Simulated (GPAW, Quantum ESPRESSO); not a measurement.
Consider CaIn (Pm-3m).

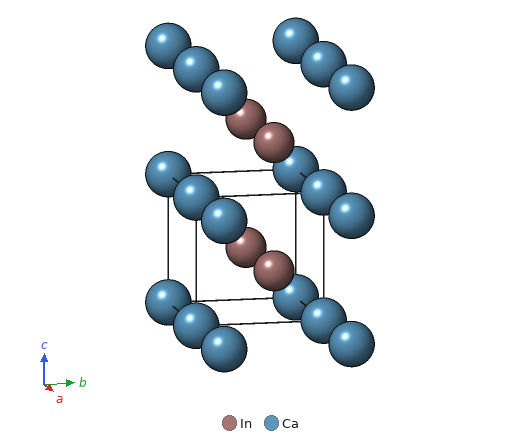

The structure (indium brown, calcium blue). 2×1×2 cells are drawn. Some periodic images of atoms are drawn too.

```cif
data_structure
_symmetry_space_group_name_H-M 'P 1'
_symmetry_Int_Tables_number 1
_cell_length_a 3.8434
_cell_length_b 3.8434
_cell_length_c 3.8434
_cell_angle_alpha 90.000
_cell_angle_beta 90.000
_cell_angle_gamma 90.000
_cell_volume 56.77
loop_
_atom_site_label
_atom_site_type_symbol
_atom_site_fract_x
_atom_site_fract_y
_atom_site_fract_z
_atom_site_occupancy
In1 In 0.50000 0.50000 0.50000 1
Ca2 Ca 0.00000 0.00000 0.00000 1
```

Absorber: atom 1, with 8 Ca at 3.33 Å and 6 In at 3.84 Å (cube and octahedron, as in bcc, site symmetry m-3m). Method: Quantum ESPRESSO XSpectra, LDA, excited-electron core hole (neutral cell), 8-atom cell with 6.7 Å between holes, 5×5×5 k points, dipole transitions, Lorentzian half width 3.96 eV (not a setting of the program: the run's 0.4 eV curve was folded afterwards with a further Lorentzian).

Q: Where do the maxima of the In K edge fall?

Main maxima up to 30 eV above the zero (height): 7.3 eV (1.12) and 26.8 eV (0.99). A K edge sees empty p states on the absorber. 

The In K spectrum (energy from the energy zero of the input (xe0, at the border of filled and empty states); intensity scaled to a mean of 1 over the first 20 eV; folded afterwards to Lorentzian half width 3.96 eV; the points at xe0, where the cut of filled states can leave a spike, are interpolated):

| E (eV) | intensity |
| --- | --- |
| -2.0 | 0.45 |
| -0.5 | 0.60 |
| 1.0 | 0.76 |
| 2.5 | 0.88 |
| 4.0 | 0.99 |
| 5.5 | 1.08 |
| 7.0 | 1.11 |
| 8.5 | 1.10 |
| 10.0 | 1.07 |
| 11.5 | 1.04 |
| 13.0 | 1.02 |
| 14.5 | 1.01 |
| 16.0 | 1.01 |
| 17.5 | 1.00 |
| 19.0 | 0.99 |
| 20.5 | 0.97 |
| 22.0 | 0.96 |
| 23.5 | 0.96 |
| 25.0 | 0.98 |
| 26.5 | 0.99 |
| 28.0 | 0.98 |
| 29.5 | 0.96 |
| 31.0 | 0.92 |

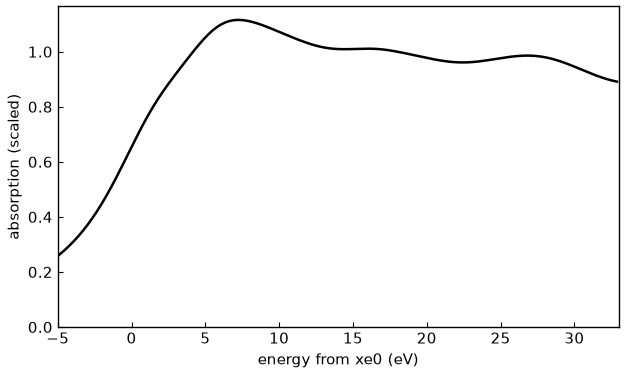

The In K edge.

Lifetime broadening is put in by hand, and intensities beyond about 20 eV depend on it and on the partial waves. The structure is a computed Materials Project entry and may be a hypothetical form.

Wall times of the underlying runs (LDA, CaIn, cutoff 45 Ry), all on 4 MPI ranks of Arm Neoverse V1, shared host:

| program | run | atoms | k-mesh | core hole | wall time |
| --- | --- | --- | --- | --- | --- |
| Quantum ESPRESSO's pw.x | SCF | 2 | 7×7×7 | – | 4.5 s |
| Quantum ESPRESSO's pw.x | SCF | 8 | 5×5×5 | XCH | 61 s |
| Quantum ESPRESSO's xspectra.x | absorption spectrum | 8 | 5×5×5 | XCH | 3.1 min |

Each time is that of one step. Some steps read the files of earlier runs, which need not all be listed here.

[Banner, clock and machine lines of the logs are left out without a mark of their own.]

[Logs are printed without paths, hosts, clocks, repeated set-up lines and the standing remarks that a program may print on its own settings, such as how far it seeks lower states.]

[Hosts, paths, dates, database ids (printed as entryN), source tags and the programs' standing remarks are cut or masked in the printed files.]

[Lists of maxima count a maximum above −3 eV only where it reaches 4 % of the highest in the window and stands out from its surroundings by 2 % of it (1.5 % where it reaches 55 %); shoulders and weaker maxima are passed over, and of the rest the first, up to two pre-edge ones and the few strongest are named.]

[This study's Quantum ESPRESSO runs used version 7.5.]
